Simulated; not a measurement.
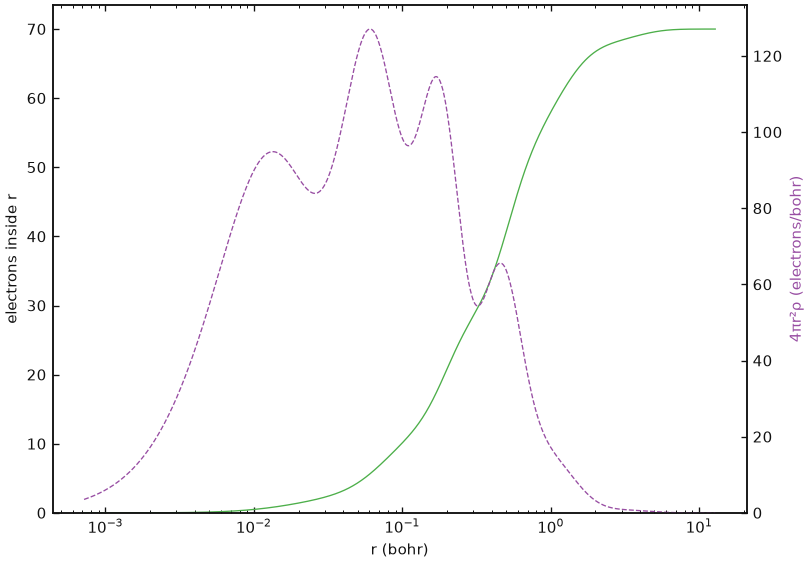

The neutral ytterbium atom; electrons: [Xe] 4f14 6s2. Theory: scalar-relativistic Kohn-Sham, SCAN, spin-polarised, spherical densities, finite nucleus (computed with the in-house radial solver).

```
Z 70
configuration [Xe] 4f14 6s2
relativity scalar-relativistic
functional scan,scan
spin polarised
nucleus finite rms 5.3108 fm
c 137.035999084
```

Launched within a batch that task.json describes:
```bash
python run_ks.py task.json out
```

The plot shows the number of electrons inside radius r (solid) and the radial density 4πr²ρ (dashed).

### Describe it and give its main numbers.

The count levels off at 70 electrons. Half of them lie within 0.414 bohr, 90 % within 1.38 bohr and 99 % within 4.30 bohr. The radial density has minima at 0.0258, 0.110 and 0.324 bohr, where the count stands at 1.9, 11.1 and 29.7; these part the shells that the density resolves.

The run behind this took 2.2 s on one thread of Intel Xeon Platinum 8259CL. The host was shared, so the time is rough.
